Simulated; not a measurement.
# AlGaN₂: thermopower of holes and electrons

AlGaN₂ (space group P3m1, No. 156), a = 3.119 Å and c = 5.053 Å. Bands from the unnamed code (r²SCAN, 18 × 18 × 10 k-points) were interpolated to a fine mesh. Transport follows from them with one relaxation time τ for all states and with bands that stay as they are when carriers are added. The cell was relaxed with LDA.

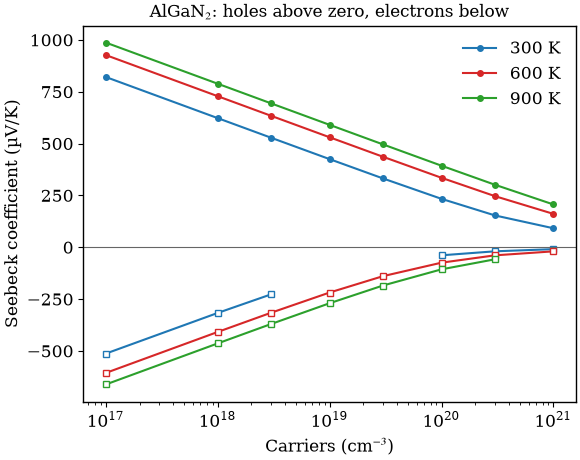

At 300 K and 10²⁰ carriers per cm³, S is 234 µV/K for holes and −39 µV/K for electrons. The density-of-states masses at 300 K, all valleys counted, are 2.7 m_e for holes and 0.25 m_e for electrons; the heavier side has the larger |S|. Heating from 300 to 900 K raises |S| at every doping shown. Points that the mesh of k-points doesn't resolve are missing. The structure is taken as given: this run doesn't tell whether it is the form that the compound takes at room conditions.

Values given without a source come from calculations.

Wall times in the study that this comes from, which may hold more runs than are used here (unnamed code, r2SCAN, AlGaN2, 4 atoms, k-mesh 9×9×6, cutoff 500 eV), all on 2 threads of Arm Neoverse V2, shared host:

| run | dense mesh | wall time |
| --- | --- | --- |
| SCF | – | 5.5 s |
| SCF, dense-mesh levels and bands, from a saved state | 18×18×10 | 21 s |
| SCF and states at listed k-points, from a saved state | – | 9.2 s |
